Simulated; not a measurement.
# BaFeO3: relaxation and properties

The task, for BaFeO3: relax cell and atoms and see whether it has a gap, which orbitals make up the states near it and how charge is shared.

The COD entry's cell or inner coordinates are ideal or old and differ from later refinements, so a difference from it is no clean test against experiment.

Method: DFT PBE, scalar-relativistic, plane waves, PAW.

**Measured values to compare with.**

Cubic perovskite BaFeO₃: deposited structure, magnetism and band gap

Structural work on the cubic phase gives a lattice constant of 3.97 Å for polycrystalline bulk, a value quoted from earlier work [1]. Fully oxidised films on SrTiO₃ share it, whereas oxygen-deficient films have larger cells and lower magnetisation [1].

Magnetisation data, also quoted from earlier work, give 3.5 μB per formula unit for the bulk at saturation and a transition temperature of 111 K [1]. The bulk order is A-type helicoidal and turns ferromagnetic in a field of about 0.3 T [1]. A fully oxidised film on SrTiO₃ saturates at 3.2 μB in plane and 2.7 μB out of plane, with no sign of the helicoidal order [1].

X-ray magnetic circular dichroism at the Fe 2p edge, on a 50 nm film at 20 K in an out-of-plane field of about 1 T, gives a spin moment of 1.8 ± 0.2 μB and an orbital moment of 0.3 ± 0.1 μB, in total 2.1 ± 0.3 μB [1]. The sum rules were applied with six assumed d holes and corrections for electron-yield saturation and, in the spin part, for electronic correlations [1]. The electron yield probes only the region near the surface, so this total need not equal the magnetisation of the whole film.

Transport and optical measurements, again from earlier work, indicate an insulating film with a gap of about 1.8 eV [1].

Sources

[1] "X-ray spectroscopic study of BaFeO$_{3}$ thin films; an Fe$ ^{4+}$ ferromagnetic insulator" (2014, arXiv:1409.5538)

Compared below:

From “X-ray spectroscopic study of BaFeO3 thin films; an Fe ^4+ ferromagnetic insulator”, 2014, arxiv:1409.5538, for a powder of BaFeO3: lattice constant a 3.97 Å.

The results are compared with them further down.

### 1 Starting point

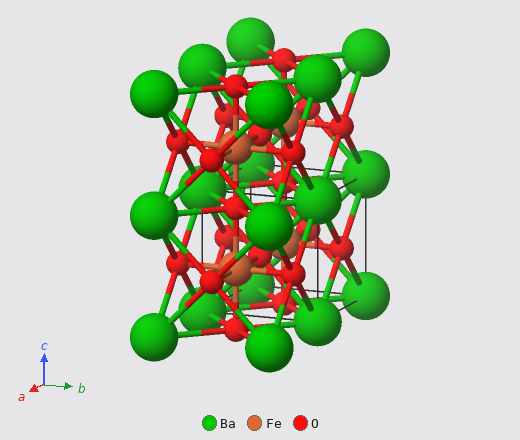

The starting structure, seen slightly off an axis (barium green, iron orange, oxygen red). 2×1×2 cells are drawn. Atoms on the faces are drawn again on the opposite ones.

Coordinates:

```cif
data_structure
_symmetry_space_group_name_H-M 'Pm-3m'
_symmetry_Int_Tables_number 221
_cell_length_a 4.0200
_cell_length_b 4.0200
_cell_length_c 4.0200
_cell_angle_alpha 90.000
_cell_angle_beta 90.000
_cell_angle_gamma 90.000
_cell_volume 64.96
loop_
_atom_site_label
_atom_site_type_symbol
_atom_site_symmetry_multiplicity
_atom_site_Wyckoff_symbol
_atom_site_fract_x
_atom_site_fract_y
_atom_site_fract_z
_atom_site_occupancy
Ba1 Ba 1 a 0.00000 0.00000 0.00000 1
Fe1 Fe 1 b 0.50000 0.50000 0.50000 1
O1 O 3 c 0.50000 0.50000 0.00000 1
```

Source of the structure: the Crystallography Open Database.

### 2 Probe: one point at the start

input.yaml

```yaml
crystal:
  lattice:
    - [4.02, 0.0, 0.0]
    - [0.0, 4.02, 0.0]
    - [0.0, 0.0, 4.02]
  atoms:
    - { symbol: Ba, position: [0.0, 0.0, 0.0] }
    - { symbol: Fe, position: [0.5, 0.5, 0.5], spin: 4.0 }
    - { symbol: O, position: [0.5, 0.5, 0.0] }
    - { symbol: O, position: [0.0, 0.5, 0.5] }
    - { symbol: O, position: [0.5, 0.0, 0.5] }
basis:
  ecutwfc: 420
kpoints:
  mp_grid: { grid: [4, 4, 4] }
hamiltonian:
  xc: pbe
scf:
  occupations: { method: gaussian, width: 0.1 }
  lower_state_search: "off"
output:
  forces: true
  stress: true
  eigenvalues: true
  populations: true
magnetization:
  spin_polarized: true
```

Run with:

```bash
dft run input.yaml --threads 2 --pin off --max-ram 5120MiB --backend cpu --events-out ev --progress --plain --runs-dir out
```

Log, shortened:

```text
Warning: RAYON_NUM_THREADS=2 ignored (pool sized by the plan → 2); use --threads N
[...]
Pseudopotentials: kind: paw
Pseudopotential: Ba, paw, valence charge 10, recommended cutoff 420 eV (normal), Ba.paw
Pseudopotential: Fe, paw, valence charge 16, recommended cutoff 420 eV (normal), Fe.paw
Pseudopotential: O, paw, valence charge 6, recommended cutoff 420 eV (normal), O.paw
Functional definition: PBE
[...]
Crystal: 5 atoms, lattice volume = 64.965 Å³
Basis set: ecut = 420 eV, 1309 PW (Γ), exchange–correlation on 54×54×54 points (8 copies of the dense FFT grid, shifted against one another)
Bands: 29, of which v1, the nominal top of the filled ones, is band 22 counted from 1 (21 counted from 0)
Symmetry: 48 space group operations
[...]
  atom   1  Ba    -0.00000000     0.00000000     0.00000000
  atom   2  Fe     0.00000000    -0.00000000    -0.00000000
  atom   3  O      0.00000000    -0.00000000    -0.00000000
  atom   4  O      0.00000000     0.00000000    -0.00000000
  atom   5  O      0.00000000    -0.00000000    -0.00000000
[...]
--- Stress (GPa, compression-positive) ---
       -6.835095       0.000000       0.000000
        0.000000      -6.835095      -0.000000
        0.000000      -0.000000      -6.835095
  P = ⅓ Tr σ = -6.8351 GPa (-68.351 kbar)
--- Band table (eV; the first three rows and the last of 20) ---
[...]
--- Löwdin populations: 5 sites ---
  site symbol       q [e]    m [muB]
     0     Ba      8.2526     0.0140
     1     Fe     14.6987     2.9468
     2      O      6.8869     0.2042
     3      O      6.8869     0.2042
     4      O      6.8869     0.2042
  spilling = 0.008820 (of n_electrons = 44.000000)
```

It took 2.3 s on 2 threads of Arm Neoverse V2, shared host; peak memory 0.34 GiB.

By site:

| atom | moment in the atom's sphere (μB) | Löwdin electrons |
| --- | --- | --- |
| Ba1 | 0.01 | 8.25 |
| Fe2 | 2.88 | 14.70 |
| O3 | 0.14 | 6.89 |
| O4 | 0.14 | 6.89 |
| O5 | 0.14 | 6.89 |

The Löwdin counts miss 0.39 of the 44 electrons, which the atomic orbitals do not span, so they are no charges.

The probe gives pressure -6.8 GPa, largest force 0.00 eV/Å, gap on this mesh none (metal). The gap decides the next run's mesh: 10×10×10 points.

### 3 Full relaxation

input.yaml

```yaml
crystal:
  lattice:
    - [4.02, 0.0, 0.0]
    - [0.0, 4.02, 0.0]
    - [0.0, 0.0, 4.02]
  atoms:
    - { symbol: Ba, position: [0.0, 0.0, 0.0] }
    - { symbol: Fe, position: [0.5, 0.5, 0.5], spin: 3.16 }
    - { symbol: O, position: [0.5, 0.5, 0.0], spin: 0.15 }
    - { symbol: O, position: [0.0, 0.5, 0.5], spin: 0.15 }
    - { symbol: O, position: [0.5, 0.0, 0.5], spin: 0.15 }
basis:
  ecutwfc: 420
kpoints:
  mp_grid: { grid: [10, 10, 10] }
hamiltonian:
  xc: pbe
scf:
  occupations: { method: gaussian, width: 0.1 }
output:
  forces: true
  stress: true
  eigenvalues: true
  populations: true
magnetization:
  spin_polarized: true
relax:
  adjacent_minimum: "off"
  f_tol: 0.005
  max_steps: 80
  cell: { stress_tol: 0.05 }
```

Run with:

```bash
dft run input.yaml --threads 2 --pin off --max-ram 5120MiB --backend cpu --events-out ev --progress --plain --runs-dir out
```

Log:

```text
Warning: RAYON_NUM_THREADS=2 ignored (pool sized by the plan → 2); use --threads N
Engine: dft, aarch64-unknown-linux-gnu
[... 5 set-up lines as earlier in the session ...]
  parameter kappa = 0.804
  parameter beta = 0.06672455060314922
  exchange = pbe_x(kappa = kappa, mu = beta*pi^2/3)
  correlation = pbe_c(beta = beta)
Crystal: 5 atoms, lattice volume = 64.965 Å³
Basis set: ecut = 420 eV, 1309 PW (Γ), exchange–correlation on 54×54×54 points (8 copies of the dense FFT grid, shifted against one another)
Bands: 29, of which v1, the nominal top of the filled ones, is band 22 counted from 1 (21 counted from 0)
[... 1 set-up line as earlier in the session ...]
Space group: Pm-3m (ITA 221), of the structure as read, at distance tolerance 4.0e-5 Å
Magnetic group: BNS 221.92 (UNI 1594), of the structure as read, at distance tolerance 4.0e-5 Å
k-points: 56 of 1000
Non-local potential: Ba, projectors of the file, l = 0: 3, l = 1: 2, l = 2: 2, l = 3: 2
Non-local potential: Fe, projectors of the file, l = 0: 3, l = 1: 2, l = 2: 3, l = 3: 1
Non-local potential: O, projectors of the file, l = 0: 2, l = 1: 2, l = 2: 1
PAW form: soft (Blöchl's): semilocal exchange-correlation on the pseudo side does not see the compensation charge
PAW one-centre angular grid: Ba, 194 points (default); XC on 64 Gauss nodes
PAW one-centre angular grid: Fe, 590 points (default); XC on 64 Gauss nodes
PAW one-centre angular grid: O, 110 points (default); XC on 64 Gauss nodes
Initial density: superposition of atomic densities (chi_scale 0.1, normalization cell, long waves kept (reshape's long-wave potential 0.00 eV rms))
Starting moments: Σ|m| = 3.61 μB on 4 of 5 sites
Initial wavefunctions: pseudopotential atomic-orbital guess
Functional: x = pbe(κ = 0.804, μ = 0.2195149727645171), c = pbe(β = 0.06672455060314922)
SCF iter   1: F=—  HF=-12133.210671 eV  |F-HF|=—  |Δ(HF+E_count)|=         —  Δρ=5.44e-2 (↑5.44e-2 ↓4.25e-2)  dr2=5.13e0  dr2_m=2.13e-1  M=3.498 μB ∫|m|=3.574 μB  β_m=0.30  ethr=3.10e-3  ⟨swp⟩=10.0  Hψ=17688  notcnv=0
Mixer restart at iter 1: flushing history
preconditioner: auto → Kerker (q_TF=auto, 2.557 Å⁻¹)  [metal: Δε(μ)=0.050 eV  Ē_g=10.924 eV  σ=0.100 eV  W_gap=0.26  n_scr=18 (ndim 8)  ℏωp=26.9 eV  f_vac=0.000  D(μ)=0.94/eV (n_scr^D=6)]
spin=Collinear: Kerker preconditioning applied to the charge; magnetization (m = ρ↑ − ρ↓) channel mixes plain (no charge-response kernel on spin).
SCF iter   2: F=—  HF=-12132.454982 eV  |F-HF|=—  |Δ(HF+E_count)|=   7.56e-1  Δρ=2.88e-2 (↑2.88e-2 ↓2.40e-2)  dr2=1.78e0  dr2_m=1.08e-1  M=3.516 μB ∫|m|=3.599 μB  β_m=0.44  ethr=3.10e-3  ⟨swp⟩=2.7  Hψ=6149  notcnv=0  defer=218
SCF iter   3: F=—  HF=-12133.616275 eV  |F-HF|=—  |Δ(HF+E_count)|=    1.16e0  Δρ=1.36e-2 (↑1.36e-2 ↓1.31e-2)  dr2=5.23e-1  dr2_m=3.32e-2  M=3.564 μB ∫|m|=3.655 μB  β_m=0.72  ethr=3.10e-3  ⟨swp⟩=3.2  Hψ=5561  notcnv=0  defer=228
SCF iter   4: F=—  HF=-12134.459418 eV  |F-HF|=—  |Δ(HF+E_count)|=   8.43e-1  Δρ=1.06e-2 (↑6.59e-3 ↓1.06e-2)  dr2=2.39e-1  dr2_m=3.17e-3  M=3.638 μB ∫|m|=3.734 μB  β_m=0.67  ethr=1.19e-3  ⟨swp⟩=3.0  Hψ=6395  notcnv=0  defer=229
SCF iter   5: F=—  HF=-12134.355262 eV  |F-HF|=—  |Δ(HF+E_count)|=         —  Δρ=6.59e-3 (↑6.59e-3 ↓3.78e-3)  dr2=2.18e-2  dr2_m=7.13e-3  M=3.729 μB ∫|m|=3.823 μB  β_m=0.67  ethr=5.43e-4  ⟨swp⟩=2.9  Hψ=6915  notcnv=0  defer=224
Mixer restart at iter 5: flushing history
SCF iter   6: F=—  HF=-12134.400575 eV  |F-HF|=—  |Δ(HF+E_count)|=   4.53e-2  Δρ=1.88e-3 (↑1.13e-3 ↓1.88e-3)  dr2=4.58e-3  dr2_m=3.05e-4  M=3.712 μB ∫|m|=3.805 μB  β_m=0.74  ethr=4.96e-5  ⟨swp⟩=2.0  Hψ=6404  notcnv=0  defer=224
SCF iter   7: F=—  HF=-12134.407884 eV  |F-HF|=—  |Δ(HF+E_count)|=   7.31e-3  Δρ=2.62e-3 (↑5.57e-4 ↓2.62e-3)  dr2=4.24e-3  dr2_m=1.12e-3  M=3.695 μB ∫|m|=3.788 μB  β_m=0.87  ethr=1.04e-5  ⟨swp⟩=2.1  Hψ=5106  notcnv=0  defer=224
SCF iter   8: F=—  HF=-12134.409080 eV  |F-HF|=—  |Δ(HF+E_count)|=   1.20e-3  Δρ=1.44e-3 (↑1.44e-3 ↓9.40e-4)  dr2=4.50e-4  dr2_m=6.60e-4  M=3.686 μB ∫|m|=3.780 μB  β_m=0.93  ethr=9.64e-6  ⟨swp⟩=2.0  Hψ=5974  notcnv=0  defer=224
SCF iter   9: F=—  HF=-12134.408736 eV  |F-HF|=—  |Δ(HF+E_count)|=   3.44e-4  Δρ=2.59e-4 (↑2.59e-4 ↓2.25e-4)  dr2=1.07e-4  dr2_m=4.07e-7  M=3.684 μB ∫|m|=3.778 μB  β_m=0.96  ethr=1.02e-6  ⟨swp⟩=2.0  Hψ=5935  notcnv=0  defer=224
SCF iter  10: F=—  HF=-12134.408755 eV  |F-HF|=—  |Δ(HF+E_count)|=   1.87e-5  Δρ=1.31e-4 (↑1.07e-4 ↓1.31e-4)  dr2=3.77e-5  dr2_m=2.12e-7  M=3.684 μB ∫|m|=3.778 μB  β_m=0.98  ethr=2.43e-7  ⟨swp⟩=2.1  Hψ=5111  notcnv=0  defer=224
SCF iter  11: F=—  HF=-12134.409263 eV  |F-HF|=—  |Δ(HF+E_count)|=   5.08e-4  Δρ=2.84e-5 (↑2.56e-5 ↓2.84e-5)  dr2=1.53e-6  dr2_m=3.90e-8  M=3.684 μB ∫|m|=3.778 μB  β_m=0.99  ethr=8.58e-8  ⟨swp⟩=2.1  Hψ=5562  notcnv=0  defer=224
SCF iter  12: F=—  HF=-12134.409263 eV  |F-HF|=—  |Δ(HF+E_count)|=   1.87e-7  Δρ=6.34e-6 (↑1.99e-6 ↓6.34e-6)  dr2=2.19e-8  dr2_m=5.45e-9  M=3.684 μB ∫|m|=3.778 μB  β_m=0.99  ethr=3.49e-9  ⟨swp⟩=2.0  Hψ=5332  notcnv=0  defer=224
SCF iter  13: F=-12134.409263 eV  HF=-12134.409263 eV  |F-HF|=7.88e-10  |Δ(HF+E_count)|=   2.16e-8  Δρ=7.46e-7 (↑7.46e-7 ↓5.81e-7)  dr2=6.81e-10  dr2_m=6.03e-11  M=3.684 μB ∫|m|=3.778 μB  ethr=4.99e-11  ⟨swp⟩=10.4  Hψ=16853  notcnv=0
SCF 1 converged in 13 iterations: F = -12134.409263 eV  dr2 = 6.81e-10
relax step   1: F+E_penalty+E_count = -12134.40926302 eV  Δ(F+E_penalty+E_count) = +0.000e0 eV  max|allowed force component| = 7.471e-29 eV/Å  Δτ_max = 0.0000 Å  P = -6.611 GPa  Ω = 64.965 Å³  (13 SCF iters, dr2 threshold 1.00e-7 eV, accepted)
[... from here on, the SCF cycles and remarks between the steps are left out ...]
relax step   2: F+E_penalty+E_count = -12134.48934255 eV  Δ(F+E_penalty+E_count) = -8.008e-2 eV  max|allowed force component| = 4.549e-30 eV/Å  Δτ_max = 0.0000 Å  P = -1.449 GPa  Ω = 62.245 Å³  energy of the carried Pulay correction = +9.890e-3 eV  (10 SCF iters, dr2 threshold 5.00e-7 eV, accepted)
relax step   3: F+E_penalty+E_count = -12134.49497122 eV  Δ(F+E_penalty+E_count) = -5.629e-3 eV  max|allowed force component| = 1.525e-29 eV/Å  Δτ_max = 0.0000 Å  P = +0.171 GPa  Ω = 61.522 Å³  energy of the carried Pulay correction = +1.259e-2 eV  (8 SCF iters, dr2 threshold 5.00e-7 eV, accepted)
relax step   4: F+E_penalty+E_count = -12134.49473532 eV  Δ(F+E_penalty+E_count) = +2.359e-4 eV  max|allowed force component| = 1.110e-29 eV/Å  Δτ_max = 0.0000 Å  P = +0.001 GPa  Ω = 61.596 Å³  energy of the carried Pulay correction = +1.231e-2 eV  (9 SCF iters, dr2 threshold 7.29e-8 eV, accepted)
relax step   5: F+E_penalty+E_count = -12134.48549639 eV  Δ(F+E_penalty+E_count) = +9.239e-3 eV  max|allowed force component| = 4.044e-29 eV/Å  Δτ_max = 0.0000 Å  P = -0.264 GPa  Ω = 61.596 Å³  stress off target by 2.64e-1 GPa  SCF on the basis re-selected at this cell (its energy is not comparable with the rows above)  (10 SCF iters)
relax step   6: F+E_penalty+E_count = -12134.48601989 eV  Δ(F+E_penalty+E_count) = -5.235e-4 eV  max|allowed force component| = 1.651e-29 eV/Å  Δτ_max = 0.0000 Å  P = +0.001 GPa  Ω = 61.481 Å³  energy of the carried Pulay correction = +4.296e-4 eV  (9 SCF iters, dr2 threshold 1.74e-7 eV, accepted)
relax step   7: F+E_penalty+E_count = -12134.48557837 eV  Δ(F+E_penalty+E_count) = +4.415e-4 eV  max|allowed force component| = 2.025e-29 eV/Å  Δτ_max = 0.0000 Å  P = -0.006 GPa  Ω = 61.481 Å³  stress off target by 5.78e-3 GPa  SCF on the basis re-selected at this cell (its energy is not comparable with the rows above)  (9 SCF iters)
basis re-selected at this cell: Δ(F+E_penalty+E_count) = +4.415e-4 eV, ΔP = -0.007 GPa vs the last step (what re-selecting the basis moved, of the pressure what is left beyond the Pulay correction that the steps carried, after the strain that the cell walked since its last selection, with what the two solves' SCF thresholds leave and, on support functions, any second-order correction that the steps lacked; it is no measure of the basis error at this ecutwfc). This SCF's stress stands 5.78e-3 GPa from its target on what of the cell is left free (relax.cell.stress_tol is 5.00e-2 GPa) and its largest allowed force component is 2.02e-29 eV/Å (relax.f_tol is 5.00e-3 eV/Å): within both
SCF converged after 9 iterations
Magnetization: 3.5322 μB (23.7661 up, 20.2339 down)
Absolute magnetization: 3.6340 μB (∫|ρ↑−ρ↓|, with the PAW one-centre terms)
Spin contamination: 0.0684 ħ² per cell (⟨S²⟩ above its minimum at these occupations)
Per-site moments (μB) at R_I (Å): [(0.015466363103013279, 1.1512165810358863), (2.7536676160306914, 0.8140330510648678), (0.1565953227932175, 0.8140330510648678), (0.1565953227932167, 0.8140330510648678), (0.15659532279321717, 0.8140330510648678)]
Free energy (F): -12134.485578 eV
Harris-Foulkes:  -12134.485578 eV  (|F-HF|=3.64e-12)
Internal energy: -12134.480674 eV  (E = F + TS)
E sigma→0 (E₀):  -12134.483126 eV
Entropy (-TS):   -0.004905 eV (-0.981 meV/atom)
Fermi energy:    11.117402 eV
--- Per-component energies (eV) ---
  E_band       = -292.808784
  E_kinetic    = 1035.844193
  E_local      = -4131.101415  (includes V_loc(G=0)·N_el)
  E_nonlocal   = 419.452806
  E_hartree    = 1693.270179
  E_xc         = -507.598243
  E_vxc        = -570.300749  (∫ρ·V_xc dr)
  E_paw        = -7061.772177  (= ΣΔE_a)
  E_vpaw       = -433.252099  (= ΣTr[D̂ρ^β])
  E_aug_tail   = 0.008127  (compensation charges beyond the density's cutoff)
  E_ewald      = -3582.584143
  E_smearing   = -0.004905  (= −TS)
  E_closure    = 0.000000  (closes the sum)
  Σ components = -12134.485578   (vs F -12134.485578, Δ=0.00e0)
--- Forces (eV/Å), atoms counted from 1 ---
  atom   1  Ba    -0.00000000     0.00000000    -0.00000000
  atom   2  Fe     0.00000000    -0.00000000    -0.00000000
  atom   3  O     -0.00000000     0.00000000     0.00000000
  atom   4  O      0.00000000    -0.00000000     0.00000000
  atom   5  O      0.00000000     0.00000000     0.00000000
  max |Σ_I F_I| component: 2.97e-29 eV/Å
--- Stress (GPa, compression-positive) ---
       -0.005784      -0.000000      -0.000000
       -0.000000      -0.005784       0.000000
        0.000000       0.000000      -0.005784
  P = ⅓ Tr σ = -0.0058 GPa (-0.058 kbar)
--- Band table (eV; the first three rows and the last of 112) ---
  k-point 0 ↑: bands = ["-78.9913", "-44.9674", "-44.9674", "-44.9674", "-13.8963", "-6.9287", "-5.9161", "-5.9161", "0.8778", "0.8778", "0.8778", "7.2647", "7.2647", "7.2647", "7.5754", "7.5754", "7.5754", "8.8205", "8.8205", "9.1564", "9.1564", "9.1564", "10.1976", "10.1976", "10.1976", "15.9104", "15.9104", "17.7622", "19.0438"]
[... 3 lines left out ...]
--- Relaxed structure (5 steps of the walk, 5 accepted, 2 SCFs on fresh bases) ---
  F+E_penalty+E_count = -12134.48557837 eV   max|allowed force component| = 2.025e-29 eV/Å   (the final SCF, on the basis selected at the relaxed cell)
  cell:  # Å, volume = 61.4815 Å³
    - [3.9468269142539043, -5.055566104016494e-34, 5.175936725540696e-34]
    - [-6.98149604840373e-34, 3.9468269142539043, 0.0]
    - [5.175936725540696e-34, 0.0, 3.9468269142539043]
  atoms:
    - { symbol: Ba, position: [-6.312969992617076e-36, 3.1190563183760067e-38, -1.247622529978836e-38] }
    - { symbol: Fe, position: [0.5, 0.5, 0.5] }
    - { symbol: O, position: [0.5, 0.5, 1.1228602755103378e-37] }
    - { symbol: O, position: [1.6718141878495643e-36, 0.5, 0.5] }
    - { symbol: O, position: [0.5, 1.2476225282777869e-37, 0.5] }
--- Löwdin populations: 5 sites ---
  site symbol       q [e]    m [muB]
     0     Ba      8.2430     0.0152
     1     Fe     14.7189     2.8198
     2      O      6.8821     0.2257
     3      O      6.8821     0.2257
     4      O      6.8821     0.2257
  spilling = 0.008901 (of n_electrons = 44.000000)
```

Wall time 57 s (2 threads of Arm Neoverse V2, shared host); peak memory 0.47 GiB.

Step by step:

```
step  E - E(step 1) (eV/cell)  largest force component (eV/Å)  pressure (GPa)  volume (Å³)
   1                   0.0000                          0.0000           -6.61        64.96
   2                  -0.0801                          0.0000           -1.45        62.24
   3                  -0.0857                          0.0000            0.17        61.52
   4                  -0.0855                          0.0000            0.00        61.60
   5                  -0.0762                          0.0000           -0.26        61.60
   6                  -0.0768                          0.0000            0.00        61.48
   7                  -0.0763                          0.0000           -0.01        61.48
```

Step 1 is the start. Steps 5, 7 each repeat the geometry before them on a plane-wave basis chosen anew, so the energy can jump there without any move.

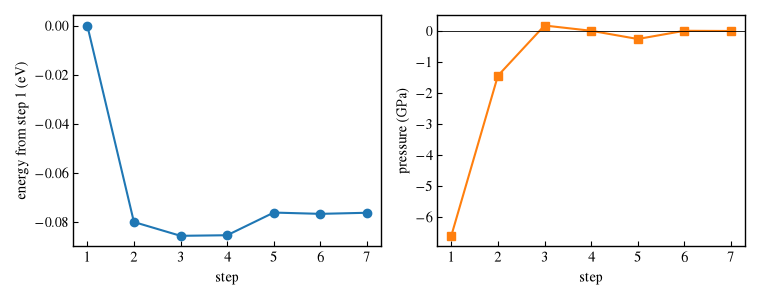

Energy and pressure along the relaxation.

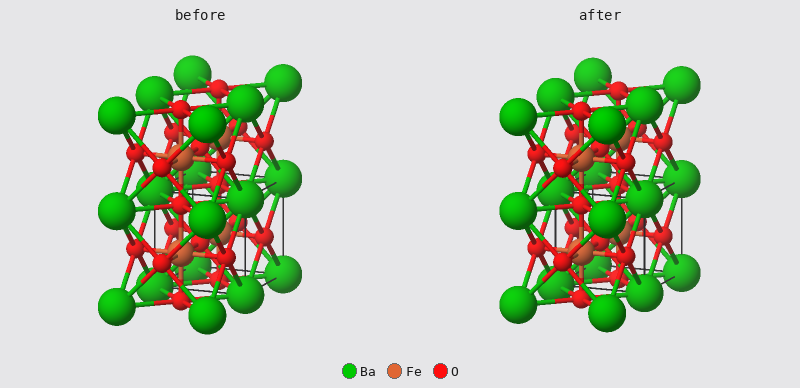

Before and after, at one scale. The change is too small to see at this scale.

|  | before | after | change |
| --- | --- | --- | --- |
| a (Å) | 4.020 | 3.947 | -1.8 % |
| b (Å) | 4.020 | 3.947 | -1.8 % |
| c (Å) | 4.020 | 3.947 | -1.8 % |
| volume (Å³/atom) | 12.99 | 12.30 | -5.4 % |
| shortest distance (Å) | 2.010 | 1.973 | -1.8 % |
| space group (0.01 Å) | Pm-3m | Pm-3m | same |

The run keeps the 48 symmetry operations of the start, so it could not have lowered the symmetry.

Per atom:

| atom | moment in the atom's sphere (μB) | Löwdin electrons |
| --- | --- | --- |
| Ba1 | 0.02 | 8.24 |
| Fe2 | 2.75 | 14.72 |
| O3 | 0.16 | 6.88 |
| O4 | 0.16 | 6.88 |
| O5 | 0.16 | 6.88 |

The Löwdin counts miss 0.39 of the 44 electrons, which the atomic orbitals do not span, so they are no charges.

[end of part 1 of 3]
